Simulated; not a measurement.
# Lattice dynamics of YbH2 (Fm-3m), part 2 of 2

Wanted: phonon frequencies of YbH2 (Fm-3m) and what follows from them.

DFT PBEsol, scalar-relativistic, plane waves, PAW.

So far: Set-up; Bringing the structure to rest. The relaxed cell has a = 5.157 Å (conventional setting).

### Step 3. Tight relaxation

Phonons need a cell at rest on their own settings, so the relaxation is repeated with tight tolerances on forces and stress on the k mesh and occupations of the first response run.

File input.yaml:

```yaml
crystal:
  lattice:
    - [0.0, 2.5786838571, 2.5786838571]
    - [2.5786838571, 0.0, 2.5786838571]
    - [2.5786838571, 2.5786838571, 0.0]
  atoms:
    - { symbol: Yb, position: [0.0, 0.0, 0.0] }
    - { symbol: H, position: [0.25, 0.25, 0.25] }
    - { symbol: H, position: [0.75, 0.75, 0.75] }
kpoints:
  mp_grid: { grid: [16, 16, 16] }
hamiltonian:
  xc: pbesol
scf:
  occupations: { method: methfessel_paxton, width: 0.2 }
output:
  forces: true
  stress: true
  eigenvalues: true
relax:
  adjacent_minimum: "off"
  f_tol: 0.001
  max_steps: 60
  cell: { stress_tol: 0.01 }
```

Command:

```sh
$ dft run input.yaml --threads 8 --pin off --max-ram 14336MiB --backend cpu --events-out ev --progress --plain --runs-dir out
```

Numbers of over 12 decimals in the logs are rounded to 6 here.

What it wrote:

```text
[...]
Crystal: 3 atoms, lattice volume = 34.294 Å³
Basis set: ecut = 420 eV, 645 PW (Γ), exchange–correlation on 50×50×50 points (8 copies of the dense FFT grid, shifted against one another)
Bands: 17, of which v1, the nominal top of the filled ones, is band 13 counted from 1 (12 counted from 0)
Symmetry: 48 space group operations
[...]
k-points: 145 of 4096
[...]
k-point 144: bands = [... 9 lower, 11.0848, 11.1095, 11.1969, 11.1969, 11.4795, 14.2237, 18.8757, 18.9759]
--- Relaxed structure (3 steps of the walk, 2 accepted, 1 SCFs on fresh bases) ---
[...]
cell:  # Å, volume = 34.0657 Å³
    - [0, 2.572937, 2.572937]
    - [2.572937, 0, 2.572937]
    - [2.572937, 2.572937, 0]
  atoms:
    - { symbol: Yb, position: [0, 0, 0] }
    - { symbol: H, position: [0.25, 0.25, 0.25] }
    - { symbol: H, position: [0.750000, 0.750000, 0.750000] }
[key lines of the parts left out:]
SCF converged after 7 iterations
Free energy (F): -13709.623241 eV
Fermi energy:    11.320806 eV
P = ⅓ Tr σ = -0.0090 GPa (-0.090 kbar)
```

Wall time 3.9 s (8 threads of Intel Xeon Platinum 8488C (Sapphire Rapids), shared host); peak memory 0.49 GiB.

Relaxation path:

| step | energy less that of the first step (eV) | largest force component (eV/Å) | pressure (GPa) | volume (Å³) |
| --- | --- | --- | --- | --- |
| 1 | 0.0000 | 0.0000 | -0.41 | 34.29 |
| 2 | -0.0003 | 0.0000 | 0.47 | 33.81 |
| 3 | -0.0005 | 0.0000 | 0.00 | 34.07 |
| 4* | -0.0003 | 0.0000 | -0.01 | 34.07 |

Relaxation steps marked * repeat the geometry before them on a plane-wave basis chosen anew for their cell, so energy and pressure can jump there. Relaxation step 2 was tried and not accepted.

Forces are held to the 48 operations that the run works with; a distortion that breaks them can't arise in this run.

| conventional cell, symmetrised | before | after | change |
| --- | --- | --- | --- |
| a (Å) | 5.157 | 5.146 | -0.2 % |
| b (Å) | 5.157 | 5.146 | -0.2 % |
| c (Å) | 5.157 | 5.146 | -0.2 % |
| volume (Å³/atom) | 11.43 | 11.36 | -0.7 % |

Final coordinates:

```cif
data_structure
_symmetry_space_group_name_H-M 'P 1'
_symmetry_Int_Tables_number 1
_cell_length_a 3.6387
_cell_length_b 3.6387
_cell_length_c 3.6387
_cell_angle_alpha 60.000
_cell_angle_beta 60.000
_cell_angle_gamma 60.000
_cell_volume 34.07
loop_
_atom_site_label
_atom_site_type_symbol
_atom_site_fract_x
_atom_site_fract_y
_atom_site_fract_z
_atom_site_occupancy
Yb1 Yb 0.00000 0.00000 0.00000 1
H2 H 0.25000 0.25000 0.25000 1
H3 H 0.75000 0.75000 0.75000 1
```

This step gave:

```
pressure        : -0.008984 GPa
volume per atom : 11.36 Å³
```

The forces vanish by symmetry and the pressure is -0.009 GPa, within the tolerances set. The cell now holds 11.36 Å³/atom.

### Step 4. Linear response at the zone centre

The zone centre comes first: it holds the modes that light can see, as far as symmetry allows. No field response is asked, since the mesh shows no gap.

input.yaml, the sections that differ from step 3:

```yaml
crystal:
  lattice:
    - [0.0, 2.5729374284, 2.5729374284]
    - [2.5729374284, 0.0, 2.5729374284]
    - [2.5729374284, 2.5729374284, 0.0]
  atoms:
    - { symbol: Yb, position: [0.0, 0.0, 0.0] }
    - { symbol: H, position: [0.25, 0.25, 0.25] }
    - { symbol: H, position: [0.75, 0.75, 0.75] }
output:
  eigenvalues: true
phonons:
  method: dfpt
# kpoints, hamiltonian, scf: as in step 3
# relax: removed
```

What it wrote:

```text
zone centre: on kpoints.mp_grid the ground state, and the responses unless they are solved on pairs of k-points, stand on 349 of the mesh's 4096 k-points, reduced under 8 symmetry operations, with k and −k counted as one. Each operation leaves every solved displacement unchanged or reverses it
[...]
Crystal: 3 atoms, lattice volume = 34.066 Å³
Basis set: ecut = 420 eV, 645 PW (Γ), exchange–correlation on 50×50×50 points (8 copies of the dense FFT grid, shifted against one another)
Bands: 17, of which v1, the nominal top of the filled ones, is band 13 counted from 1 (12 counted from 0)
Symmetry: 48 space group operations
k-points: 349 of 4096 (irreducible under 8 space group operations, time reversal used)
[...]
SCF iter   1: F=—  HF=-13710.651175 eV  |F-HF|=—  |Δ(HF+E_count)|=         —  Δρ=1.48e-1  dr2=6.77e0  ethr=3.10e-3  ⟨swp⟩=5.0  Hψ=28631  notcnv=0
[...]
SCF iter  13: F=-13709.623241 eV  HF=-13709.623241 eV  |F-HF|=0.00e0  |Δ(HF+E_count)|=  3.64e-12  S|Δr|=    0.00e0  Δρ=4.10e-8  dr2=4.03e-13  ethr=1.00e-12  ⟨swp⟩=6.1  Hψ=29169  notcnv=0
SCF 1 converged in 13 iterations: F = -13709.623241 eV  dr2 = 4.03e-13
[...]
DFPT response loops at Γ: preconditioner auto → Kerker (q_TF=auto, 2.608 Å⁻¹) (partly filled bands, converged f_vac=0.000); β = 1.00, the filter's whole step (`scf.mixing.beta` (0.50) is not read by the response loops under this deck's `scf.mixing.preconditioner`; to damp them name `kerker` or `kerker_dos`, under which they read `scf.mixing.beta`, and type it under 1.00, their step now; both keys bind the ground state too); Broyden in place of MSR1
SCF converged after 13 iterations
[...]
Free energy (F): -13709.623241 eV
[...]
Internal energy: -13709.720593 eV  (E = F + TS)
E sigma→0 (E₀):  -13709.647579 eV
Entropy (-TS):   0.097352 eV (32.451 meV/atom)
Fermi energy:    11.320806 eV
[...]
--- Band table (eV; the first three rows and the last of 349) ---
  k-point 0: bands = [... 9 lower, 11.1930, 11.1930, 11.1930, 12.6181, 14.0483, 14.0483, 14.0483, 16.9599]
  k-point 1: bands = [... 9 lower, 11.1866, 11.1866, 11.1932, 12.2841, 14.1023, 14.1023, 14.5702, 16.8858]
  k-point 2: bands = [... 9 lower, 11.1698, 11.1698, 11.1936, 11.8307, 14.2414, 14.2414, 15.5526, 16.7230]
  k-point 348: bands = [... 9 lower, 11.0848, 11.1095, 11.1969, 11.1969, 11.4795, 14.2237, 18.8757, 18.9759]
--- Phonons (Γ-DFPT): 2 representative perturbations + reference, on 349 of 4096 k-points (Σ response iterations 6) ---
  k mesh reduced under 8 symmetry operations, with k and −k counted as one. Each operation leaves every solved displacement unchanged or reverses it
  ASR residual: 9.424e-6 → 0.000e0 eV/Å²; symmetrization residual: 3.784e-7 eV/Å²
  ASR residual per site (eV/Å²): 9.42e-6 1.93e-6 1.93e-6
  Γ frequencies (cm⁻¹): 0.00 0.00 0.00 882.58 882.58 882.58 1079.83 1079.83 1079.83
  non-analytic LO–TO correction: not included (Born effective charges unavailable; polar crystals: no LO–TO splitting at Γ)
```

Elapsed: 9.4 s, on 8 threads; peak memory 0.95 GiB.

Numbers from this step:

- sum-rule residual before enforcement: 9.42e-6 eV/Å²
- point group: m-3m
- highest optical mode at the zone centre (no LO-TO term): 1080 cm⁻¹
- lowest optical zone-centre mode: 882.6 cm⁻¹

Patterns of degenerate modes are one choice out of their space. Modes at Γ, with each element's share of the kinetic energy:

| mode | frequency (cm⁻¹) | symmetry | Yb % | H % |
| --- | --- | --- | --- | --- |
| 1 | 0.0 | acoustic | 99 | 1 |
| 2 | 0.0 | acoustic | 99 | 1 |
| 3 | 0.0 | acoustic | 99 | 1 |
| 4 | 882.6 | T1u | 1 | 99 |
| 5 | 882.6 | T1u | 1 | 99 |
| 6 | 882.6 | T1u | 1 | 99 |
| 7 | 1079.8 | T2g | 0 | 100 |
| 8 | 1079.8 | T2g | 0 | 100 |
| 9 | 1079.8 | T2g | 0 | 100 |

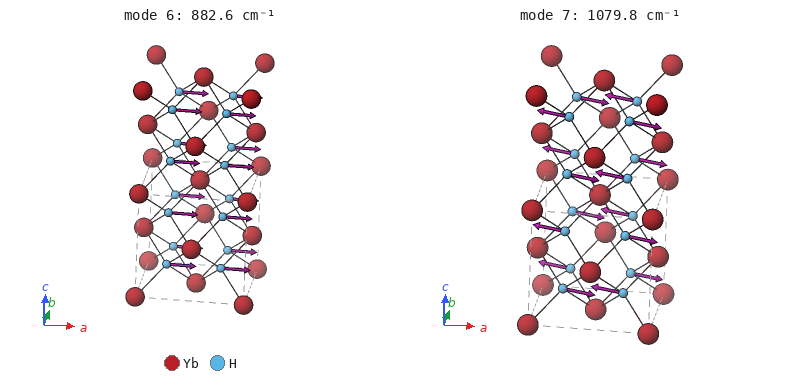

Displacement patterns of modes 6 and 7 at Γ; arrows are exaggerated. 1×1×2 conventional cells are drawn. Some periodic images of atoms are drawn too.

Before it was imposed, the acoustic sum rule was missed by 9.4e-6 eV/Å². Small misses are needed for a sound result but don't prove that mesh and cutoff are converged. The lowest optical mode is real, 883 cm⁻¹.

### Step 5. Phonons on a q mesh

Stability and thermal properties need the whole zone. Linear response on a 4×4×4 q mesh gives force constants as far as a supercell of that size would.

input.yaml: that of step 4 with these lines changed.

```diff
@@ -19 +19,8 @@
   method: dfpt
+  qmesh: [4, 4, 4]
+  temperatures: { t_max: 1000, t_step: 50 }
+  qpath:
+    path:
+      - [[0.0, 0.0, 0.0], [0.5, 0.0, 0.5], [0.625, 0.25, 0.625]]
+      - [[0.375, 0.375, 0.75], [0.0, 0.0, 0.0], [0.5, 0.5, 0.5], [0.5, 0.25, 0.75], [0.5, 0.0, 0.5]]
+    npoints: 10
```

What it wrote:

```text
Warning: phonons: the dynamical matrix that this run interpolates holds no multipole term above the dipole-dipole one, and a site of this crystal is no centre of inversion, so its interpolated transverse optical and acoustic branches and sound speeds can stay off near Gamma, and the density of states and the thermodynamics with them. What a run solves at a wave vector of phonons.qpoints, Gamma apart, where the deck admits one, is free of this, and under fd what a larger phonons.supercell samples
[...]
Crystal: 3 atoms, lattice volume = 34.066 Å³
Basis set: ecut = 420 eV, 645 PW (Γ), exchange–correlation on 50×50×50 points (8 copies of the dense FFT grid, shifted against one another)
Bands: 17, of which v1, the nominal top of the filled ones, is band 13 counted from 1 (12 counted from 0)
Symmetry: 48 space group operations
k-points: 145 of 4096
[...]
SCF iter   1: F=—  HF=-13710.650994 eV  |F-HF|=—  |Δ(HF+E_count)|=         —  Δρ=1.48e-1  dr2=6.78e0  ethr=3.10e-3  ⟨swp⟩=5.0  Hψ=11978  notcnv=0
[...]
SCF iter  12: F=-13709.623241 eV  HF=-13709.623241 eV  |F-HF|=5.46e-12  |Δ(HF+E_count)|=  1.09e-10  S|Δr|=    0.00e0  Δρ=1.08e-7  dr2=1.22e-12  ethr=1.00e-12  ⟨swp⟩=7.7  Hψ=14402  notcnv=0
SCF 1 converged in 12 iterations: F = -13709.623241 eV  dr2 = 1.22e-12
[...]
SCF iter   2: F=-13709.623241 eV  HF=-13709.623241 eV  |F-HF|=0.00e0  |Δ(HF+E_count)|=   1.50e-6  S|Δr|=    0.00e0  Δρ=5.61e-8  dr2=4.43e-13  ethr=1.00e-12  ⟨swp⟩=5.4  Hψ=13946  notcnv=0
SCF 2 converged in 2 iterations: F = -13709.623241 eV  dr2 = 4.43e-13
phonons: the bands overlap, so this run is a metal and interpolates without the dipole-dipole term. If the crystal is really an insulator or semiconductor, its LO-TO splitting is missing
NSCF: frozen V_eff on 145 k-points
[...]
DFPT response loops at q = (0, 0, 0) (fractional): preconditioner auto → Kerker (q_TF=auto, 2.608 Å⁻¹) (partly filled bands, converged f_vac=0.000); β = 1.00, the filter's whole step (`scf.mixing.beta` (0.50) is not read by the response loops under this deck's `scf.mixing.preconditioner`; to damp them name `kerker` or `kerker_dos`, under which they read `scf.mixing.beta`, and type it under 1.00, their step now; both keys bind the ground state too); Broyden in place of MSR1
[...]
SCF converged after 12 iterations
[...]
Free energy (F): -13709.623241 eV
[...]
Internal energy: -13709.720593 eV  (E = F + TS)
E sigma→0 (E₀):  -13709.647579 eV
Entropy (-TS):   0.097352 eV (32.451 meV/atom)
Fermi energy:    11.320807 eV
[...]
--- Band table (eV; the first three rows and the last of 145) ---
  k-point 0: bands = [... 9 lower, 11.1930, 11.1930, 11.1930, 12.6181, 14.0483, 14.0483, 14.0483, 16.9599]
  k-point 1: bands = [... 9 lower, 11.1866, 11.1866, 11.1932, 12.2841, 14.1023, 14.1023, 14.5702, 16.8858]
  k-point 2: bands = [... 9 lower, 11.1698, 11.1698, 11.1936, 11.8308, 14.2414, 14.2414, 15.5526, 16.7230]
  k-point 144: bands = [... 9 lower, 11.0848, 11.1095, 11.1969, 11.1969, 11.4795, 14.2237, 18.8757, 18.9759]
--- Phonons (Γ-DFPT): 2 representative perturbations + reference (Σ response iterations 6) ---
  ASR residual: 1.137e-5 → 0.000e0 eV/Å²; symmetrization residual: 4.120e-8 eV/Å²
  ASR residual per site (eV/Å²): 1.14e-5 3.97e-6 3.97e-6
  Γ frequencies (cm⁻¹): 0.00 0.00 0.00 882.58 882.58 882.58 1079.83 1079.83 1079.83
--- Phonons (arbitrary-q DFPT): 8 irreducible q on the 4×4×4 mesh ---
  q = [0.0000, 0.0000, 0.0000] (star 1, of the zone-centre solve; hermiticity 1.44e-8, symmetrization 1.98e-11): -0.00 -0.00 0.00 882.58 882.58 882.58 1079.83 1079.83 1079.83
  q = [0.0000, 0.0000, 0.2500] (star 8, 2 solved perturbations on 2176 of 4096 k-point pairs; hermiticity 1.22e-8, symmetrization 6.26e-12): 53.00 53.00 89.63 898.80 898.80 922.79 1030.80 1052.65 1052.65
[...]
q = [0.0000, 0.2500, 0.2500] (star 6, 4 solved perturbations in 3616 linear systems a pass and spin channel, the states on 1160 of 4096 k-point pairs; hermiticity 1.87e-8, symmetrization 4.59e-13): 70.31 70.31 95.66 888.78 888.78 974.22 987.06 1051.06 1051.06
[...]
sum rule: each row above includes the acoustic sum rule's correction from the zone centre's row sums; it moved no ω² by more than (1.04 cm⁻¹)²
  mesh force constants: q→R imaginary residual 1.93e-18; ASR residual 1.137e-5 → 0.000e0 eV/Å²; symmetrization residual 9.770e-15 eV/Å²
  interpolated dispersion: 62 rows × 9 modes
  density of states and harmonic sums: on the 24×24×24 q-mesh, interpolated from the force constants of a 4×4×4 supercell (no non-analytic term)
  largest difference from the sums on the solved wave vectors: F 1.34e-2 eV, S 1.74e-5 and C_V 4.02e-6 eV/K
  zero-point energy: 0.376600 eV/cell   skipped modes (ω ≤ 0): 3   left out of the sums: 2.41e-5 of the cell's modes: C_V's classical limit lies that fraction below 3 k_B per atom; for a crystal, a wire or a layer, F and S can be off by more, and a phonons.interpolated_qmesh denser along its periods is the remedy for the sampling
```

Wall time 4 min (8 threads); peak memory 5.7 GiB; 29 min of CPU time.

This step gave:

```
sum-rule residual before enforcement                       : 1.14e-5 eV/Å²
lowest frequency on the path                               : 0 cm⁻¹
highest frequency on the path or at a solved wavevector    : 1082 cm⁻¹
mean frequency                                             : 675 cm⁻¹
Debye temperature (second moment)                          : 1472 K
logarithmic mean frequency                                 : 436.4 cm⁻¹
lowest mode on the q mesh (acoustic modes at Γ apart)      : 53 cm⁻¹
zero-point energy per atom                                 : 125.5 meV
heat capacity at 300 K                                     : 11.76 J/(mol atoms K)
vibrational entropy at 300 K                               : 16.37 J/(mol atoms K)
edges of the widest gap between branches, on path and mesh : 138.5, 756.9 cm⁻¹
```

Frequencies (cm⁻¹) solved at each irreducible wavevector; negative means imaginary. Frequencies by wavevector, by row:

| q in reciprocal lattice units | star | mode 1 | mode 2 | mode 3 | mode 4 | mode 5 | mode 6 | mode 7 | mode 8 | mode 9 |
| --- | --- | --- | --- | --- | --- | --- | --- | --- | --- | --- |
| 0 0 0 | 1 | 0 | 0 | 0 | 882.6 | 882.6 | 882.6 | 1080 | 1080 | 1080 |
| 0 0 0.25 | 8 | 53 | 53 | 89.6 | 898.8 | 898.8 | 922.8 | 1031 | 1053 | 1053 |
| 0 0 -0.5 | 4 | 72.4 | 72.4 | 124.6 | 934.6 | 934.6 | 972.8 | 979 | 1015 | 1015 |
| 0 0.25 0.25 | 6 | 70.3 | 70.3 | 95.7 | 888.8 | 888.8 | 974.2 | 987.1 | 1051 | 1051 |
| 0 0.25 -0.5 | 24 | 86.2 | 96.9 | 123.2 | 865 | 914.3 | 920.8 | 1014 | 1018 | 1043 |
| 0 0.25 -0.25 | 12 | 73.3 | 97.5 | 108.2 | 865.6 | 957.1 | 959.7 | 992.8 | 998.5 | 1046 |
| 0 -0.5 -0.5 | 3 | 98.7 | 98.7 | 138.5 | 756.9 | 908.5 | 908.5 | 1009 | 1009 | 1082 |
| 0.25 -0.5 -0.25 | 6 | 88.5 | 120.8 | 120.8 | 851.2 | 853.3 | 970.8 | 970.8 | 1037 | 1041 |

Interpolated from a 4×4×4 q mesh. Phonon branches along the path, in cm⁻¹:

| point | branch 1 | branch 2 | branch 3 | branch 4 | branch 5 | branch 6 | branch 7 | branch 8 | branch 9 |
| --- | --- | --- | --- | --- | --- | --- | --- | --- | --- |
| Γ | 0 | 0 | 0 | 883 | 883 | 883 | 1080 | 1080 | 1080 |
| X | 99 | 99 | 138 | 757 | 908 | 908 | 1009 | 1009 | 1082 |
| U | 92 | 107 | 128 | 814 | 907 | 933 | 998 | 1013 | 1061 |
| jump to K | 92 | 107 | 128 | 814 | 907 | 933 | 998 | 1013 | 1061 |
| Γ | 0 | 0 | 0 | 883 | 883 | 883 | 1080 | 1080 | 1080 |
| L | 72 | 72 | 125 | 935 | 935 | 973 | 979 | 1015 | 1015 |
| W | 88 | 121 | 121 | 851 | 853 | 971 | 971 | 1037 | 1041 |
| X | 99 | 99 | 138 | 757 | 908 | 908 | 1009 | 1009 | 1082 |

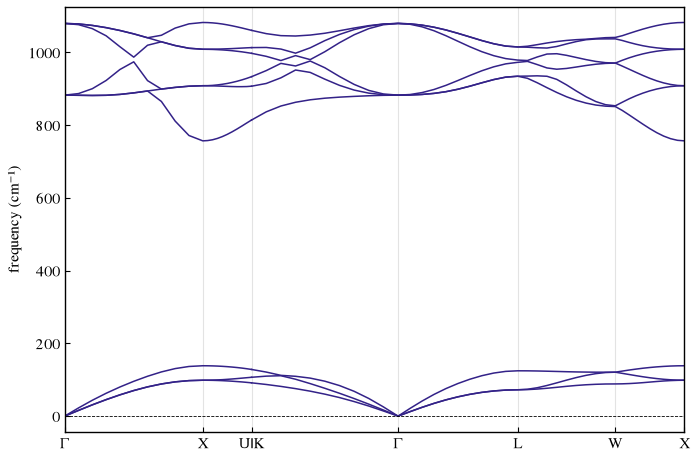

Phonon branches along the path.

The phonon density of states has structure finer than the step of the table below, so its rows give means over 50 cm⁻¹, whole bins alone (the curve runs from 5 to 1085 cm⁻¹). Peaks (cm⁻¹: height): 85.0: 0.0566, 885.0: 0.0350, 1015.0: 0.0459.

Tetrahedra on a 24×24×24 mesh, mean over bins of 10 cm-1. Interpolated from a 4×4×4 q mesh. Table of phonon density of states by wavenumber; means over each step:

| wavenumber (cm⁻¹) | phonon density of states (1/cm⁻¹/cell) |
| --- | --- |
| 50 | 0.0127 |
| 100 | 0.0417 |
| 150 | 0.00534 |
| 200 | 0 |
| 250 | 0 |
| 300 | 0 |
| 350 | 0 |
| 400 | 0 |
| 450 | 0 |
| 500 | 0 |
| 550 | 0 |
| 600 | 0 |
| 650 | 0 |
| 700 | 0 |
| 750 | 2.1e-4 |
| 800 | 0.00200 |
| 850 | 0.00817 |
| 900 | 0.0289 |
| 950 | 0.0203 |
| 1000 | 0.0302 |
| 1050 | 0.0294 |

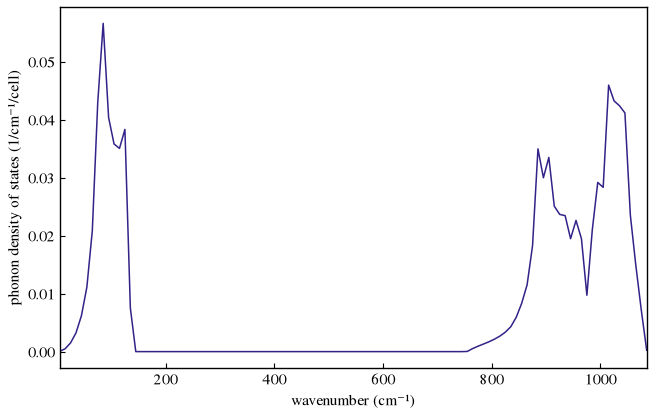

Phonon density of states against wavenumber.

The partial phonon density of states has structure finer than the step of the table below, so its rows give means over 100 cm⁻¹, whole bins alone (the curve runs from -10 to 1124 cm⁻¹). Peaks (cm⁻¹: height): H 895.6: 0.0315, 1024.0: 0.0430; Yb 82.7: 0.0478.

Phonopy on the run's constants, 19x19x19 mesh, Gaussian sigma 8.1 cm-1. Interpolated from a 4×4×4 q mesh. Partial phonon density of states against wavenumber; means over each step; values in 1/cm⁻¹/cell:

| wavenumber (cm⁻¹) | H | Yb |
| --- | --- | --- |
| 100 | 1.0e-4 | 0.0285 |
| 200 | 0 | 4.1e-5 |
| 300 | 0 | 0 |
| 400 | 0 | 0 |
| 500 | 0 | 0 |
| 600 | 0 | 0 |
| 700 | 4.6e-6 | 0 |
| 800 | 0.00240 | 7.9e-7 |
| 900 | 0.0227 | 7.8e-5 |
| 1000 | 0.0295 | 3.4e-5 |

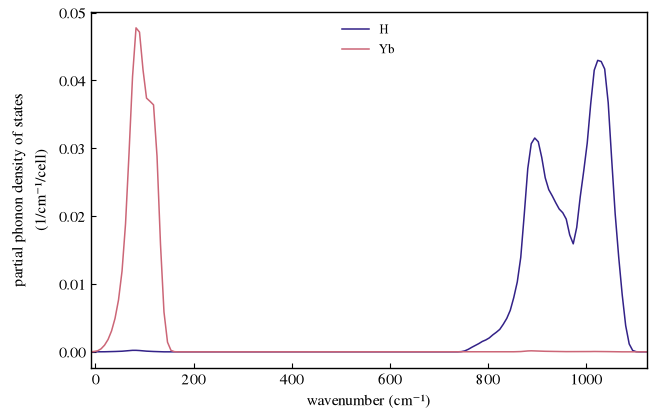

Partial phonon density of states against wavenumber.

Harmonic thermodynamic functions per atom, from the density of states. Interpolated from a 4×4×4 q mesh. Thermodynamic functions, by row:

| T (K) | F_vib (meV/atom) | S (J/mol-atom/K) | C_V (J/mol-atom/K) |
| --- | --- | --- | --- |
| 0 | 125.5 | 0 | 0 |
| 50 | 125.1 | 2.6 | 4.762 |
| 100 | 122.6 | 6.834 | 7.144 |
| 200 | 112.5 | 12.28 | 8.812 |
| 300 | 97.6 | 16.37 | 11.76 |
| 400 | 78.64 | 20.19 | 14.88 |
| 500 | 55.82 | 23.79 | 17.33 |
| 600 | 29.42 | 27.12 | 19.11 |
| 700 | -0.29 | 30.16 | 20.38 |
| 800 | -33.02 | 32.95 | 21.3 |
| 900 | -68.51 | 35.5 | 21.97 |
| 1000 | -106.5 | 37.84 | 22.49 |

Harmonic mean-square displacement, third of the trace. Interpolated from a 4×4×4 q mesh. Mean square displacements, by row:

| T (K) | Yb1 U_eq (Å²) | H2 U_eq (Å²) | H3 U_eq (Å²) |
| --- | --- | --- | --- |
| 0 | 0.00114 | 0.01782 | 0.01782 |
| 100 | 0.00237 | 0.01852 | 0.01852 |
| 300 | 0.00651 | 0.02099 | 0.02099 |
| 600 | 0.01289 | 0.02776 | 0.02776 |

Symmetry leaves 8 wavevectors to solve. The lowest mode among them, the acoustic zeros apart, lies at q = (0, 0, 0.25) and is real, 53.0 cm⁻¹.

### Step 6. Outcome

```json
{
  "space group after relaxation (within 0.01 Å)": "Fm-3m",
  "volume per atom": "11.4 Å³",
  "electronic character": "no gap on this mesh",
  "highest optical mode at the zone centre (no LO-TO term)": "1080 cm⁻¹",
  "lowest optical zone-centre mode": "883 cm⁻¹",
  "lowest mode on the q mesh (acoustic modes at Γ apart)": "53.0 cm⁻¹",
  "highest frequency on the path or at a solved wavevector": "1082 cm⁻¹",
  "zero-point energy per atom": "126 meV",
  "heat capacity at 300 K": "11.8 J/(mol atoms K)",
  "vibrational entropy at 300 K": "16.4 J/(mol atoms K)",
  "Debye temperature (second moment)": "1472 K",
  "imaginary modes on the 4×4×4 q mesh": "none"
}
```

What this shows: The structure is a minimum as far as tested: no mode is imaginary at the 8 irreducible wavevectors of the 4×4×4 mesh, and the softest away from the acoustic zeros lies at 53 cm⁻¹. The optical modes at Γ span 883 to 1080 cm⁻¹. The highest mode in this list at Γ, 1079.8 cm⁻¹, is mostly motion of H (100 % of the kinetic energy). On the path and the mesh, the widest gap between branches runs from 138 to 757 cm⁻¹. With no gap, or one that is small against the smearing, the frequencies hang on the k mesh and the smearing, most of all near Kohn anomalies. The phonon runs are without spin polarisation, although Yb often carries a moment. The 4f shell is treated without a U, so valence and screening may be off. Spin-orbit coupling is left out, which can matter for the heavy elements here. These are harmonic frequencies at zero temperature: anharmonic shifts, linewidths and thermal expansion are left out.

[Logs are printed without paths, hosts, clocks, repeated set-up lines and the standing remarks that a program may print on its own settings, such as how far it seeks lower states.]

[Hosts, paths, dates, database ids (printed as entryN), source tags and the programs' standing remarks are cut or masked in the printed files.]
